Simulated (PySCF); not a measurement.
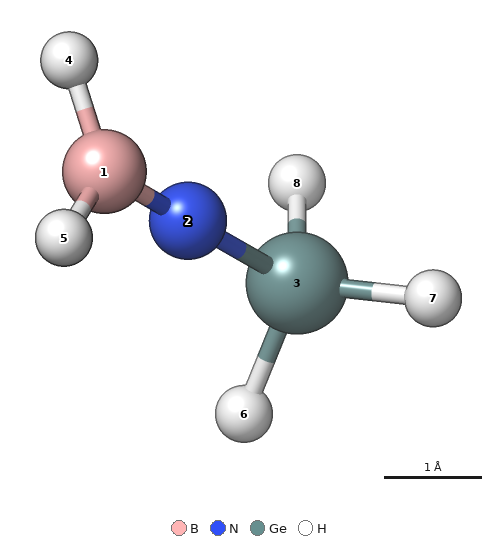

**Figure 1.** The input geometry (ball-and-stick view, seen at a tilt; atoms are numbered from 1 in the order of the input). Sticks mark near contacts. Bond lengths as drawn: B–H 1.21 Å, B–N 1.34 Å, Ge–H 1.53 to 1.54 Å and Ge–N 1.82 Å.

**Run report: GeBNH₅ (charge +1), single-point calculation**

System: GeBNH₅, charge +1.
Method: TPSSh/def2-SVP, RKS (PySCF 2.14.0).

The geometry is that of the parent species in another charge or spin state. The geometry comes from this level: PBE0-D4/def2-TZVP.

The program's output
```
PySCF version 2.14.0

[INPUT] num. atoms = 8
[INPUT] num. electrons = 48
[INPUT] charge = 1
[INPUT] spin (= nelec alpha-beta = 2S) = 0
[INPUT] symmetry False subgroup None
[INPUT] Mole.unit = bohr
[INPUT] Symbol           X                Y                Z      unit          X                Y                Z       unit  Magmom
[INPUT]  1 B     -0.810700016307   1.044199989802  -1.169800200814 AA   -1.532001000000   1.973252000000  -2.210602000000 Bohr   0.0
[INPUT]  2 N     -0.148399811144   0.268000210939  -0.304200165583 AA   -0.280435000000   0.506447000000  -0.574855000000 Bohr   0.0
[INPUT]  3 Ge     0.669800233773  -0.823399740192   0.900499801468 AA    1.265739000000  -1.556000000000   1.701698000000 Bohr   0.0
[INPUT]  4 H     -1.752599996871   0.600200201106  -1.782900154791 AA   -3.311934000000   1.134214000000  -3.369193000000 Bohr   0.0
[INPUT]  5 H     -0.471400055500   2.189899872900  -1.345899793064 AA   -0.890817000000   4.138311000000  -2.543382000000 Bohr   0.0
[INPUT]  6 H      0.832900058659  -0.046399845385   2.213800161631 AA    1.573953000000  -0.087683000000   4.183476000000 Bohr   0.0
[INPUT]  7 H      2.031700228986  -1.257899739597   0.343400025837 AA    3.839357000000  -2.377086000000   0.648932000000 Bohr   0.0
[INPUT]  8 H     -0.258999964935  -2.031700228986   1.089300175957 AA   -0.489439000000  -3.839357000000   2.058479000000 Bohr   0.0

nuclear repulsion = 162.994061163519
number of shells = 39
number of NR pGTOs = 157
number of NR cGTOs = 85
basis = def2-svp
ecp = {}

******** <class 'pyscf.dft.rks.RKS'> ********
method = RKS
initial guess = minao
damping factor = 0
level_shift factor = 0
DIIS = <class 'pyscf.scf.diis.CDIIS'>
diis_start_cycle = 1
diis_space = 8
diis_damp = 0
SCF conv_tol = 1e-10
SCF conv_tol_grad = None
SCF max_cycles = 50
direct_scf = True
direct_scf_tol = 1e-13
XC library pyscf.dft.libxc version 7.0.0
    S. Lehtola, C. Steigemann, M. J.T. Oliveira, and M. A.L. Marques.,  SoftwareX 7, 1–5 (2018)
XC functionals = tpssh
radial grids:
    Treutler-Ahlrichs [JCP 102, 346 (1995); DOI:10.1063/1.469408] (M4) radial grids

becke partition: Becke, JCP 88, 2547 (1988); DOI:10.1063/1.454033
pruning grids: <function nwchem_prune>
grids dens level: 4
symmetrized grids: False
atomic radii adjust function: <function treutler_atomic_radii_adjust>
small_rho_cutoff = 0
Set gradient conv threshold to 1e-05
Initial guess from minao.
tot grids = 164712
init E= -2158.5668328127
  HOMO = -0.325759764933671  LUMO = -0.260665358596046  gap/eV = 1.77131
cycle= 1 E= -2158.84282843476  delta_E= -0.276  |g|= 0.533  |ddm|= 2.81
  HOMO = -0.549290897234564  LUMO = -0.488785817867773  gap/eV = 1.64643
cycle= 2 E= -2158.72727796062  delta_E= 0.116  |g|= 0.886  |ddm|= 0.984
  HOMO = -0.501953913328898  LUMO = -0.42907204122612  gap/eV = 1.98322
cycle= 3 E= -2158.84358473974  delta_E= -0.116  |g|= 0.395  |ddm|= 0.764
  HOMO = -0.516734488458241  LUMO = -0.449907054771959  gap/eV = 1.81847
cycle= 4 E= -2158.88574603534  delta_E= -0.0422  |g|= 0.0321  |ddm|= 0.274
  HOMO = -0.515559531040136  LUMO = -0.440810704309583  gap/eV = 2.03402
cycle= 5 E= -2158.88568426847  delta_E= 6.18e-05  |g|= 0.0266  |ddm|= 0.0777
  HOMO = -0.514524235106125  LUMO = -0.443137496006151  gap/eV = 1.94253
cycle= 6 E= -2158.88614714056  delta_E= -0.000463  |g|= 0.00385  |ddm|= 0.0461
  HOMO = -0.514432018108882  LUMO = -0.443062507462113  gap/eV = 1.94206
cycle= 7 E= -2158.88615289986  delta_E= -5.76e-06  |g|= 0.000399  |ddm|= 0.00524
  HOMO = -0.514521176799741  LUMO = -0.443111835557936  gap/eV = 1.94315
cycle= 8 E= -2158.88615294482  delta_E= -4.5e-08  |g|= 0.00015  |ddm|= 0.000492
  HOMO = -0.514519031117657  LUMO = -0.443112883889432  gap/eV = 1.94306
cycle= 9 E= -2158.88615295136  delta_E= -6.53e-09  |g|= 3.74e-05  |ddm|= 0.000161
  HOMO = -0.514518662098848  LUMO = -0.443112011767858  gap/eV = 1.94307
cycle= 10 E= -2158.88615295183  delta_E= -4.78e-10  |g|= 7.84e-06  |ddm|= 3.98e-05
  HOMO = -0.514518709106615  LUMO = -0.443112148648852  gap/eV = 1.94307
cycle= 11 E= -2158.88615295185  delta_E= -1.77e-11  |g|= 3.14e-06  |ddm|= 8.95e-06
  HOMO = -0.514518570777144  LUMO = -0.443111527756809  gap/eV = 1.94308
```

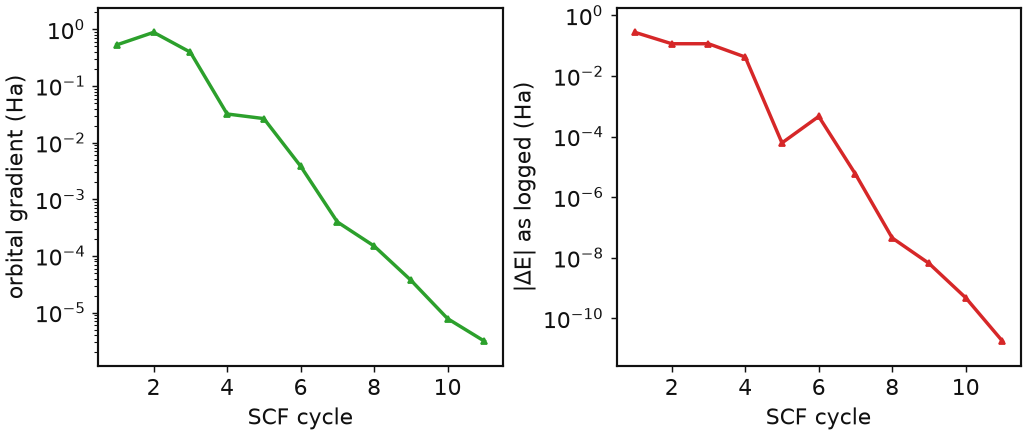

**Figure 2.** Convergence of the self-consistent field: orbital gradient and size of the energy change against the SCF cycle. The residual falls almost steadily, with no more than small rises.

```
Extra cycle  E= -2158.88615295185  delta_E= 3.18e-12  |g|= 6.41e-06  |ddm|= 6.66e-06
converged SCF energy = -2158.88615295185
E = -2158.8861529518 Eh
```

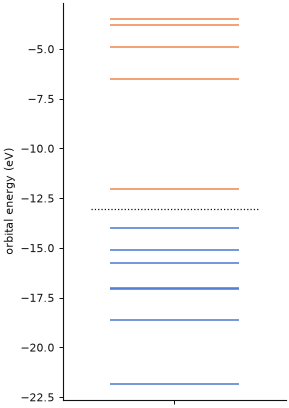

**Figure 3.** Orbital energies near the frontier; the dotted line parts filled from empty levels, and levels within 0.02 eV of each other stand side by side. Highest filled −14.00 eV, lowest empty −12.06 eV, 1.94 eV apart.

The run was set up as follows.

Input file (input.py)
```python
from pyscf import gto, dft

system = gto.M(
    atom='''
B     -1.532001     1.973252    -2.210602
N     -0.280435     0.506447    -0.574855
Ge     1.265739    -1.556000     1.701698
H     -3.311934     1.134214    -3.369193
H     -0.890817     4.138311    -2.543382
H      1.573953    -0.087683     4.183476
H      3.839357    -2.377086     0.648932
H     -0.489439    -3.839357     2.058479
''',
    basis='def2-svp',
    verbose=4,
    spin=0,
    charge=1,
    unit='bohr',
    max_memory=1860,
)

calc0 = dft.RKS(system)
calc0.xc = 'tpssh'
calc0.grids.level = 4
calc0.conv_tol = 1e-10
calc0.kernel()
if not calc0.converged:
    calc0 = calc0.newton().run(calc0.mo_coeff, calc0.mo_occ)

e_final = calc0.e_tot
print('E = %.10f Eh' % e_final)
```

Command:
```bash
OMP_NUM_THREADS=1 python input.py
```

Summary

| quantity | value |
| --- | --- |
| outcome | converged |
| total energy | −2158.886153 hartree |
| basis functions | 85 |
| HOMO | −14.00 eV |
| LUMO | −12.06 eV |
| hardware | 1 thread of Arm Neoverse V1, 24 GiB of memory available, shared host |
| wall time | 25 s |
| peak memory | 0.47 GiB |

Remarks

Also noted for this run: dipole of an ion depends on the origin.
